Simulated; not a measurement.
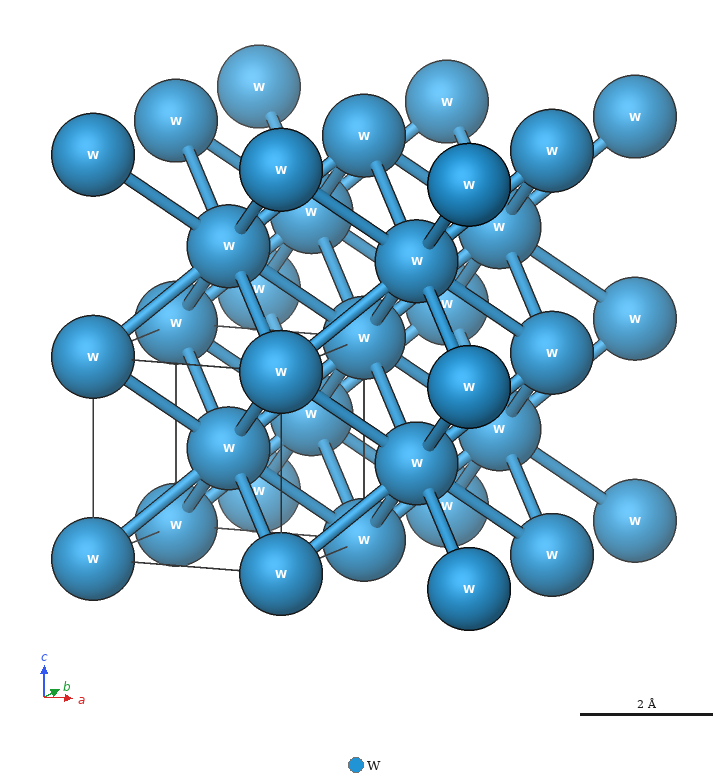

The input geometry (ball-and-stick view of the cell 2 times as large as that of the calculation, set on its symmetry axes, repeated 2 × 2 × 2, seen slightly off an axis). An atom can appear more than once, as a periodic image. Near neighbours in the periodic cell (some may lie outside the picture): W has 8 W at 2.71 Å.

## Elastic-constant calculation, with input and output: W

The run: elastic-constant calculation of W (Im-3m, 1 atom in the cell). Method and program: DFT, LDA, PAW with the program's default frozen-core files, scalar-relativistic; elastic constants from stresses of strained cells, no spin polarisation.

The structure derives from an entry of the Crystallography Open Database. It belongs to a series of runs on one base structure; here: at 2 GPa, PAW files.

**The input**
```yaml
crystal:
  lattice:
    - [-1.56466230765, 1.56466230765, 1.56466230765]
    - [1.56466230765, -1.56466230765, 1.56466230765]
    - [1.56466230765, 1.56466230765, -1.56466230765]
  atoms:
    - { symbol: W, position: [0.0, 0.0, 0.0] }
kpoints:
  mp_grid: { grid: [22, 22, 22] }
scf:
  occupations: { method: fermi_dirac, width: 0.08 }
hamiltonian:
  xc: lda
  pseudopotentials: { kind: paw }
elastic:
  mode: relaxed_ion
  stencil: four_point
  amplitude: 0.005
```

Command:
```bash
dft run input.yaml --threads 1 --pin off --max-ram 2560MiB --backend cpu --events-out ev --progress --plain --runs-dir out
```

**The program's output**
```
Engine: dft, x86_64-unknown-linux-gnu
Pseudopotentials: kind: paw
Pseudopotential: W, paw, valence charge 14, recommended cutoff 420 eV (normal), W.paw
Functional definition: SPW92
  exchange = slater_x
  correlation = pw_c
Crystal: 1 atoms, lattice volume = 15.322 Å³
Basis set: ecut = 420 eV, 321 PW (Γ)
Bands: 11, of which v1, the nominal top of the filled ones, is band 7 counted from 1 (6 counted from 0)
Symmetry: 48 space group operations
Space group: Im-3m (ITA 229), of the structure as read, at distance tolerance 2.5e-5 Å
k-points: 328 of 10648
Non-local potential: W, projectors of the file, l = 0: 3, l = 1: 2, l = 2: 2, l = 3: 1
PAW form: soft (Blöchl's): semilocal exchange-correlation on the pseudo side does not see the compensation charge
PAW frozen core: W, regenerated for the run's functional, and the local potential with it (the file was generated under x = pbe(κ = 0.804, μ = 0.2195149727645171), c = pbe(β = 0.06672455060314922))
PAW one-centre angular grid: W, 590 points (default); XC on 64 Gauss nodes
Initial density: superposition of atomic densities (neutral atoms: chi_scale 0, normalization atom), corrected by the library's trained network
Initial wavefunctions: pseudopotential atomic-orbital guess
Functional: x = slater, c = lda
SCF iter   1: F=—  HF=-10129.849961 eV  |F-HF|=—  |Δ(HF+E_count)|=         —  Δρ=4.95e-3  dr2=2.57e-3  ethr=1.77e-3  ⟨swp⟩=5.0  Hψ=18978  notcnv=0
preconditioner: auto → none  [metal: Δε(μ)=0.021 eV  Ē_g=9.336 eV  σ=0.080 eV  W_gap=0.06  n_scr=0 (ndim 8)  ℏωp=23.2 eV  f_vac=0.000  D(μ)=0.58/eV (n_scr^D=0)]
SCF iter   2: F=—  HF=-10129.848896 eV  |F-HF|=—  |Δ(HF+E_count)|=   1.06e-3  Δρ=2.10e-3  dr2=2.46e-4  ethr=1.83e-5  ⟨swp⟩=1.8  Hψ=6856  notcnv=0
SCF iter   3: F=—  HF=-10129.848906 eV  |F-HF|=—  |Δ(HF+E_count)|=   9.56e-6  Δρ=5.51e-4  dr2=1.10e-5  ethr=1.75e-6  ⟨swp⟩=2.1  Hψ=4408  notcnv=0
SCF iter   4: F=—  HF=-10129.848908 eV  |F-HF|=—  |Δ(HF+E_count)|=   2.01e-6  Δρ=4.24e-5  dr2=2.18e-7  ethr=7.89e-8  ⟨swp⟩=2.0  Hψ=5118  notcnv=0
SCF iter   5: F=—  HF=-10129.848907 eV  |F-HF|=—  |Δ(HF+E_count)|=   8.13e-7  Δρ=2.85e-6  dr2=4.40e-10  ethr=1.56e-9  ⟨swp⟩=2.0  Hψ=5477  notcnv=0
SCF iter   6: F=—  HF=-10129.848907 eV  |F-HF|=—  |Δ(HF+E_count)|=  1.82e-11  Δρ=1.65e-7  dr2=9.31e-13  ethr=3.14e-12  ⟨swp⟩=2.2  Hψ=5623  notcnv=0
SCF iter   7: F=-10129.848907 eV  HF=-10129.848907 eV  |F-HF|=5.46e-12  |Δ(HF+E_count)|=  7.28e-12  Δρ=8.56e-9  dr2=3.04e-15  ethr=1.00e-12  ⟨swp⟩=5.0  Hψ=12650  notcnv=0
SCF 1 converged in 7 iterations: F = -10129.848907 eV  dr2 = 3.04e-15
  greatest PAW one-centre occupation: 1.000 electrons in one spin orbital (limit 2), on the W atom at site 0 (counted from 0), in its partial waves of l = 0
Crystal: 1 atoms, lattice volume = 15.169 Å³
Symmetry: 16 space group operations
k-points: 834 of 10648
Initial density: handed on by an earlier stage of this run
Initial wavefunctions: those handed on with the density
iter 1 solved again at ethr=4.70e-7 eV; its pass at ethr=3.10e-3 eV (dr2=6.58e-5 eV) is discarded
SCF iter   1: F=—  HF=-10129.844314 eV  |F-HF|=—  |Δ(HF+E_count)|=         —  Δρ=1.13e-3  dr2=7.48e-5  ethr=4.70e-7  ⟨swp⟩=2.4  Hψ=65615  notcnv=0  defer=18
preconditioner: auto → none  [metal: Δε(μ)=0.008 eV  Ē_g=9.446 eV  σ=0.080 eV  W_gap=0.03  n_scr=0 (ndim 8)  ℏωp=23.4 eV  f_vac=0.000  D(μ)=0.57/eV (n_scr^D=0)]
SCF iter   2: F=—  HF=-10129.844299 eV  |F-HF|=—  |Δ(HF+E_count)|=   1.49e-5  Δρ=5.15e-4  dr2=1.33e-5  ethr=4.70e-7  ⟨swp⟩=1.0  Hψ=9192  notcnv=0  defer=18
SCF iter   3: F=—  HF=-10129.844297 eV  |F-HF|=—  |Δ(HF+E_count)|=   1.73e-6  Δρ=5.20e-5  dr2=1.54e-7  ethr=9.53e-8  ⟨swp⟩=1.0  Hψ=9153  notcnv=0  defer=18
SCF iter   4: F=—  HF=-10129.844297 eV  |F-HF|=—  |Δ(HF+E_count)|=   7.65e-8  Δρ=5.97e-6  dr2=2.84e-9  ethr=1.10e-9  ⟨swp⟩=2.6  Hψ=14501  notcnv=0  defer=18
SCF iter   5: F=—  HF=-10129.844297 eV  |F-HF|=—  |Δ(HF+E_count)|=  7.44e-10  Δρ=1.77e-6  dr2=1.04e-10  ethr=2.03e-11  ⟨swp⟩=2.0  Hψ=13414  notcnv=0  defer=18
SCF iter   6: F=—  HF=-10129.844297 eV  |F-HF|=—  |Δ(HF+E_count)|=  3.09e-11  Δρ=9.69e-8  dr2=9.15e-13  ethr=7.45e-13 (applied; sched 1.00e-12)  ⟨swp⟩=1.0  Hψ=9169  notcnv=0  defer=19
SCF iter   7: F=-10129.844297 eV  HF=-10129.844297 eV  |F-HF|=3.64e-12  |Δ(HF+E_count)|=  1.82e-12  Δρ=6.42e-9  dr2=2.24e-15  ethr=1.00e-12  ⟨swp⟩=5.0  Hψ=31287  notcnv=0
SCF 2 converged in 7 iterations: F = -10129.844297 eV  dr2 = 2.24e-15
Crystal: 1 atoms, lattice volume = 15.475 Å³
iter 1 solved again at ethr=3.26e-9 eV; its pass at ethr=3.10e-3 eV (dr2=4.56e-7 eV) is discarded
SCF iter   1: F=—  HF=-10129.848147 eV  |F-HF|=—  |Δ(HF+E_count)|=         —  Δρ=1.89e-4  dr2=4.56e-7  ethr=3.26e-9  ⟨swp⟩=2.1  Hψ=60826  notcnv=0  defer=15
preconditioner: auto → none  [metal: Δε(μ)=0.005 eV  Ē_g=9.252 eV  σ=0.080 eV  W_gap=0.02  n_scr=0 (ndim 8)  ℏωp=23.1 eV  f_vac=0.000  D(μ)=0.58/eV (n_scr^D=0)]
SCF iter   2: F=—  HF=-10129.848148 eV  |F-HF|=—  |Δ(HF+E_count)|=   1.19e-6  Δρ=9.33e-5  dr2=8.38e-8  ethr=3.26e-9  ⟨swp⟩=1.0  Hψ=9158  notcnv=0  defer=15
SCF iter   3: F=—  HF=-10129.848148 eV  |F-HF|=—  |Δ(HF+E_count)|=   4.10e-7  Δρ=9.01e-6  dr2=7.34e-10  ethr=5.98e-10  ⟨swp⟩=1.0  Hψ=9158  notcnv=0  defer=15
SCF iter   4: F=—  HF=-10129.848148 eV  |F-HF|=—  |Δ(HF+E_count)|=   4.04e-9  Δρ=1.02e-6  dr2=1.69e-11  ethr=5.24e-12  ⟨swp⟩=2.2  Hψ=13456  notcnv=0  defer=15
SCF iter   5: F=—  HF=-10129.848148 eV  |F-HF|=—  |Δ(HF+E_count)|=  4.18e-11  Δρ=3.12e-7  dr2=5.55e-13  ethr=1.21e-13 (applied; sched 1.00e-12)  ⟨swp⟩=2.0  Hψ=13188  notcnv=0  defer=15
SCF iter   6: F=-10129.848148 eV  HF=-10129.848148 eV  |F-HF|=5.46e-12  |Δ(HF+E_count)|=  9.09e-12  Δρ=1.15e-8  dr2=1.03e-14  ethr=1.00e-12  ⟨swp⟩=4.1  Hψ=27263  notcnv=0
SCF 3 converged in 6 iterations: F = -10129.848148 eV  dr2 = 1.03e-14
Crystal: 1 atoms, lattice volume = 15.399 Å³
SCF iter   1: F=—  HF=-10129.849176 eV  |F-HF|=—  |Δ(HF+E_count)|=         —  Δρ=6.73e-5  dr2=1.44e-8  ethr=1.00e-12  ⟨swp⟩=8.8  Hψ=75056  notcnv=0  defer=18
preconditioner: auto → none  [metal: Δε(μ)=0.001 eV  Ē_g=9.300 eV  σ=0.080 eV  W_gap=0.00  n_scr=0 (ndim 8)  ℏωp=23.2 eV  f_vac=0.000  D(μ)=0.58/eV (n_scr^D=0)]
SCF iter   2: F=—  HF=-10129.849177 eV  |F-HF|=—  |Δ(HF+E_count)|=   2.07e-7  Δρ=3.36e-5  dr2=3.59e-9  ethr=1.00e-12  ⟨swp⟩=1.0  Hψ=15853  notcnv=0  defer=17
SCF iter   3: F=—  HF=-10129.849177 eV  |F-HF|=—  |Δ(HF+E_count)|=   6.89e-8  Δρ=1.07e-7  dr2=1.42e-12  ethr=1.00e-12  ⟨swp⟩=1.0  Hψ=9155  notcnv=0  defer=17
SCF iter   4: F=-10129.849177 eV  HF=-10129.849177 eV  |F-HF|=3.64e-12  |Δ(HF+E_count)|=  5.46e-12  Δρ=1.14e-8  dr2=1.33e-14  ethr=1.00e-12  ⟨swp⟩=5.0  Hψ=31878  notcnv=0
SCF 4 converged in 4 iterations: F = -10129.849177 eV  dr2 = 1.33e-14
Crystal: 1 atoms, lattice volume = 15.246 Å³
SCF iter   1: F=—  HF=-10129.847295 eV  |F-HF|=—  |Δ(HF+E_count)|=         —  Δρ=1.94e-5  dr2=1.24e-9  ethr=1.00e-12  ⟨swp⟩=9.2  Hψ=76531  notcnv=0  defer=18
preconditioner: auto → none  [metal: Δε(μ)=0.011 eV  Ē_g=9.397 eV  σ=0.080 eV  W_gap=0.03  n_scr=0 (ndim 8)  ℏωp=23.3 eV  f_vac=0.000  D(μ)=0.58/eV (n_scr^D=0)]
SCF iter   2: F=—  HF=-10129.847295 eV  |F-HF|=—  |Δ(HF+E_count)|=   1.62e-8  Δρ=9.70e-6  dr2=3.01e-10  ethr=1.00e-12  ⟨swp⟩=1.0  Hψ=15850  notcnv=0  defer=17
SCF iter   3: F=—  HF=-10129.847295 eV  |F-HF|=—  |Δ(HF+E_count)|=   5.40e-9  Δρ=1.52e-7  dr2=9.42e-13  ethr=1.00e-12  ⟨swp⟩=1.0  Hψ=9153  notcnv=0  defer=17
SCF iter   4: F=-10129.847295 eV  HF=-10129.847295 eV  |F-HF|=1.82e-12  |Δ(HF+E_count)|=  3.64e-12  Δρ=1.07e-8  dr2=7.47e-15  ethr=1.00e-12  ⟨swp⟩=5.1  Hψ=31614  notcnv=0
SCF 5 converged in 4 iterations: F = -10129.847295 eV  dr2 = 7.47e-15
Symmetry: 8 space group operations
k-points: 1530 of 10648
iter 1 solved again at ethr=1.25e-6 eV; its pass at ethr=3.10e-3 eV (dr2=1.75e-4 eV) is discarded
SCF iter   1: F=—  HF=-10129.848298 eV  |F-HF|=—  |Δ(HF+E_count)|=         —  Δρ=1.31e-3  dr2=1.84e-4  ethr=1.25e-6  ⟨swp⟩=1.4  Hψ=115766  notcnv=0  defer=24
preconditioner: auto → none  [metal: Δε(μ)=0.002 eV  Ē_g=9.349 eV  σ=0.080 eV  W_gap=0.01  n_scr=0 (ndim 8)  ℏωp=23.2 eV  f_vac=0.000  D(μ)=0.57/eV (n_scr^D=0)]
SCF iter   2: F=—  HF=-10129.848232 eV  |F-HF|=—  |Δ(HF+E_count)|=   6.55e-5  Δρ=4.69e-4  dr2=1.50e-5  ethr=1.25e-6  ⟨swp⟩=1.6  Hψ=19530  notcnv=0  defer=24
SCF iter   3: F=—  HF=-10129.848228 eV  |F-HF|=—  |Δ(HF+E_count)|=   4.58e-6  Δρ=9.28e-5  dr2=3.77e-7  ethr=1.07e-7  ⟨swp⟩=1.7  Hψ=20517  notcnv=0  defer=24
SCF iter   4: F=—  HF=-10129.848228 eV  |F-HF|=—  |Δ(HF+E_count)|=   4.97e-8  Δρ=3.79e-6  dr2=6.68e-10  ethr=2.69e-9  ⟨swp⟩=1.1  Hψ=17182  notcnv=0  defer=24
SCF iter   5: F=—  HF=-10129.848228 eV  |F-HF|=—  |Δ(HF+E_count)|=  1.86e-10  Δρ=6.67e-7  dr2=4.70e-11  ethr=4.77e-12  ⟨swp⟩=2.0  Hψ=27780  notcnv=0  defer=24
SCF iter   6: F=—  HF=-10129.848228 eV  |F-HF|=—  |Δ(HF+E_count)|=  2.00e-11  Δρ=1.60e-7  dr2=9.26e-13  ethr=3.35e-13 (applied; sched 1.00e-12)  ⟨swp⟩=2.0  Hψ=24921  notcnv=0  defer=25
SCF iter   7: F=-10129.848228 eV  HF=-10129.848228 eV  |F-HF|=9.09e-12  |Δ(HF+E_count)|=  5.46e-12  Δρ=2.49e-8  dr2=2.09e-14  ethr=1.00e-12  ⟨swp⟩=4.3  Hψ=52333  notcnv=0
SCF 6 converged in 7 iterations: F = -10129.848228 eV  dr2 = 2.09e-14
iter 1 solved again at ethr=1.05e-9 eV; its pass at ethr=3.10e-3 eV (dr2=1.47e-7 eV) is discarded
SCF iter   1: F=—  HF=-10129.848227 eV  |F-HF|=—  |Δ(HF+E_count)|=         —  Δρ=1.10e-4  dr2=1.40e-7  ethr=1.05e-9  ⟨swp⟩=2.1  Hψ=111827  notcnv=0  defer=23
preconditioner: auto → none  [metal: Δε(μ)=0.008 eV  Ē_g=9.349 eV  σ=0.080 eV  W_gap=0.02  n_scr=0 (ndim 8)  ℏωp=23.2 eV  f_vac=0.000  D(μ)=0.57/eV (n_scr^D=0)]
SCF iter   2: F=—  HF=-10129.848228 eV  |F-HF|=—  |Δ(HF+E_count)|=   3.72e-7  Δρ=5.44e-5  dr2=2.65e-8  ethr=1.00e-9  ⟨swp⟩=1.0  Hψ=16803  notcnv=0  defer=23
SCF iter   3: F=—  HF=-10129.848228 eV  |F-HF|=—  |Δ(HF+E_count)|=   1.27e-7  Δρ=4.64e-6  dr2=1.65e-10  ethr=1.90e-10  ⟨swp⟩=1.0  Hψ=16803  notcnv=0  defer=23
SCF iter   4: F=—  HF=-10129.848228 eV  |F-HF|=—  |Δ(HF+E_count)|=  9.99e-10  Δρ=3.76e-7  dr2=2.74e-12  ethr=1.18e-12  ⟨swp⟩=2.6  Hψ=26357  notcnv=0  defer=23
SCF iter   5: F=—  HF=-10129.848228 eV  |F-HF|=—  |Δ(HF+E_count)|=    0.00e0  Δρ=8.45e-8  dr2=1.33e-13  ethr=1.00e-12  ⟨swp⟩=5.0  Hψ=59091  notcnv=0
SCF iter   6: F=-10129.848228 eV  HF=-10129.848228 eV  |F-HF|=5.46e-12  |Δ(HF+E_count)|=  1.82e-12  Δρ=8.06e-9  dr2=1.70e-15  ethr=1.00e-12  ⟨swp⟩=4.0  Hψ=48837  notcnv=0
SCF 7 converged in 6 iterations: F = -10129.848228 eV  dr2 = 1.70e-15
SCF iter   1: F=—  HF=-10129.848737 eV  |F-HF|=—  |Δ(HF+E_count)|=         —  Δρ=8.86e-7  dr2=2.94e-11  ethr=1.00e-12  ⟨swp⟩=8.7  Hψ=133529  notcnv=0  defer=28
preconditioner: auto → none  [metal: Δε(μ)=0.005 eV  Ē_g=9.348 eV  σ=0.080 eV  W_gap=0.01  n_scr=0 (ndim 8)  ℏωp=23.2 eV  f_vac=0.000  D(μ)=0.58/eV (n_scr^D=0)]
SCF iter   2: F=—  HF=-10129.848737 eV  |F-HF|=—  |Δ(HF+E_count)|=  3.64e-12  Δρ=4.14e-7  dr2=6.22e-12  ethr=2.10e-13 (applied; sched 1.00e-12)  ⟨swp⟩=1.0  Hψ=29146  notcnv=0  defer=26
SCF iter   3: F=-10129.848737 eV  HF=-10129.848737 eV  |F-HF|=1.82e-12  |Δ(HF+E_count)|=    0.00e0  Δρ=1.17e-8  dr2=8.76e-15  ethr=1.00e-12  ⟨swp⟩=3.9  Hψ=64252  notcnv=0
SCF 8 converged in 3 iterations: F = -10129.848737 eV  dr2 = 8.76e-15
SCF iter   1: F=—  HF=-10129.848737 eV  |F-HF|=—  |Δ(HF+E_count)|=         —  Δρ=8.83e-7  dr2=2.93e-11  ethr=1.00e-12  ⟨swp⟩=8.7  Hψ=135977  notcnv=0  defer=27
SCF iter   2: F=—  HF=-10129.848737 eV  |F-HF|=—  |Δ(HF+E_count)|=  9.09e-12  Δρ=4.12e-7  dr2=6.20e-12  ethr=2.09e-13 (applied; sched 1.00e-12)  ⟨swp⟩=1.0  Hψ=29145  notcnv=0  defer=26
SCF iter   3: F=-10129.848737 eV  HF=-10129.848737 eV  |F-HF|=5.46e-12  |Δ(HF+E_count)|=    0.00e0  Δρ=1.19e-8  dr2=9.32e-15  ethr=1.00e-12  ⟨swp⟩=3.9  Hψ=64302  notcnv=0
SCF 9 converged in 3 iterations: F = -10129.848737 eV  dr2 = 9.32e-15
SCF converged after 7 iterations
Free energy (F): -10129.848907 eV
Harris-Foulkes:  -10129.848907 eV  (|F-HF|=5.46e-12)
Internal energy: -10129.837076 eV  (E = F + TS)
E sigma→0 (E₀):  -10129.842992 eV
Entropy (-TS):   -0.011830 eV (-11.830 meV/atom)
Fermi energy:    23.155563 eV
--- Per-component energies (eV) ---
  E_band       = -74.193124
  E_kinetic    = 452.377172
  E_local      = -581.720151  (includes V_loc(G=0)·N_el)
  E_nonlocal   = 6.408105
  E_hartree    = 209.455499
  E_xc         = -265.767589
  E_vxc        = -239.865537  (∫ρ·V_xc dr)
  E_paw        = -8309.765152  (= ΣΔE_a)
  E_vpaw       = -130.303646  (= ΣTr[D̂ρ^β])
  E_aug_tail   = -0.000067  (compensation charges beyond the density's cutoff)
  E_ewald      = -1641.108046
  E_core_change = 0.283153  (= ΣΔE_core)
  E_smearing   = -0.011830  (= −TS)
  E_closure    = -0.000000  (closes the sum)
  Σ components = -10129.848907   (vs F -10129.848907, Δ=0.00e0)
--- Forces (eV/Å), atoms counted from 1 ---
  atom   1  W      0.00000000    -0.00000000    -0.00000000
  max |Σ_I F_I| component: 4.36e-31 eV/Å
--- Stress (GPa, compression-positive) ---
        1.953101      -0.000000      -0.000000
       -0.000000       1.953101       0.000000
        0.000000       0.000000       1.953101
  P = ⅓ Tr σ = 1.9531 GPa (19.531 kbar)
--- Band table (eV; the first three rows and the last of 328) ---
  k-point 0: bands = ["-50.9171", "-14.4428", "-14.4428", "-14.4428", "13.3689", "21.8205", "21.8205", "21.8205", "25.4032", "25.4032", "37.8303"]
  k-point 1: bands = ["-50.9139", "-14.4748", "-14.4526", "-14.4429", "13.4744", "21.7563", "21.8080", "21.9224", "25.2965", "25.4040", "37.9215"]
  k-point 2: bands = ["-50.9047", "-14.5676", "-14.4814", "-14.4435", "13.7824", "21.5743", "21.7570", "22.2257", "25.0410", "25.4100", "38.1685"]
  k-point 327: bands = ["-50.6429", "-15.4520", "-15.4520", "-15.4520", "17.0237", "17.0237", "28.5303", "28.5303", "28.5303", "31.7463", "31.7463"]
--- Elastic constants: 2 strain directions × 4 members + reference (group order 48) ---
  dense FFT box of the reference and of every strained cell: 20×20×20
  strains applied: 11, 23; error gains: componentwise 1.00 (the most a stress slope's error grows in a printed constant), spectral 1.73 (1 for all six strains in a standard setting)
  C = ∂σ_k/∂η_j (tension-positive GPa; Voigt order 11 22 33 23 13 12):
       560.990    232.243    232.243     -0.000      0.000      0.000
       232.243    560.990    232.243      0.000     -0.000      0.000
       232.243    232.243    560.990     -0.000      0.000     -0.000
         0.000     -0.000      0.000    140.514     -0.000     -0.000
        -0.000     -0.000      0.000      0.000    140.514      0.000
        -0.000      0.000     -0.000     -0.000     -0.000    140.514
  reference stress σ⁰ (GPa):     -1.953     -1.953     -1.953     -0.000      0.000      0.000
  C* (energy form; C + prestress term) asymmetry max|C*_kj − C*_jk| = 1.421e-13 GPa — a small one proves nothing (zero by symmetry where the batch's group is 432, −43m or m−3m); a large one is finite-difference/SCF noise where every solve meets its electron count
  moduli (Voigt/Reuss/Hill, GPa): K = 341.83/341.83/341.83   G = 150.06/149.18/149.62   E = 391.70   ν = 0.309
  mechanically stable: yes (min eigenvalue of sym C = 140.51 GPa)
  strain η (Voigt 11):  stress-route row diagonal C_11 = 560.99 GPa, energy-path curvature d²(F+E_count+ΔE)/dδ²/Ω₀ = 561.01 GPa
    cells at ±δ against ±2δ: C11 561.12 and 561.50 GPa, apart by 0.07 % of the column's largest entry
         δ    σ_11 (GPa)             F (eV)   n_scf  n_hpsi   n_pw
    -1.000e-2      -7.7487      -10129.8442971       7  162339    321   relax 0 steps, max|allowed force component| 0.00e0 eV/Å
    -5.000e-3      -4.8037      -10129.8472949       4  143154    321   relax 0 steps, max|allowed force component| 0.00e0 eV/Å
     5.000e-3       0.8074      -10129.8491766       4  141946    321   relax 0 steps, max|allowed force component| 0.00e0 eV/Å
     1.000e-2       3.4813      -10129.8481483       6  143057    321   relax 0 steps, max|allowed force component| 0.00e0 eV/Å
  strain η (Voigt 23):  stress-route row diagonal C_44 = 140.51 GPa, energy-path curvature d²(F+E_count+ΔE)/dδ²/Ω₀ = 141.48 GPa
    cells at ±δ against ±2δ: C44 140.70 and 141.26 GPa, apart by 0.40 % of the column's largest entry
         δ    σ_23 (GPa)             F (eV)   n_scf  n_hpsi   n_pw
    -1.000e-2      -1.4126      -10129.8482279       7  296381    321   relax 0 steps, max|allowed force component| 0.00e0 eV/Å
    -5.000e-3      -0.7035      -10129.8487371       3  247768    321   relax 0 steps, max|allowed force component| 0.00e0 eV/Å
     5.000e-3       0.7035      -10129.8487371       3  245279    321   relax 0 steps, max|allowed force component| 0.00e0 eV/Å
     1.000e-2       1.4126      -10129.8482279       6  298068    321   relax 0 steps, max|allowed force component| 0.00e0 eV/Å
```

**Results in brief**

| quantity | value |
| --- | --- |
| outcome | converged |
| space group (tolerance 0.01 Å) | Im-3m (229) |
| electrons treated | 14 |
| free energy | −10129.8489 eV |
| Fermi energy | 23.156 eV |
| pressure | 1.95 GPa |
| largest force (length of the vector) | under 0.001 eV/Å |
| hardware | 1 thread of Intel Xeon (Granite Rapids), 32 GiB of memory available, shared host |
| wall time | 42 s |
| peak memory | 0.58 GiB |

**Notes**

Spin–orbit coupling is left out, which matters for W.
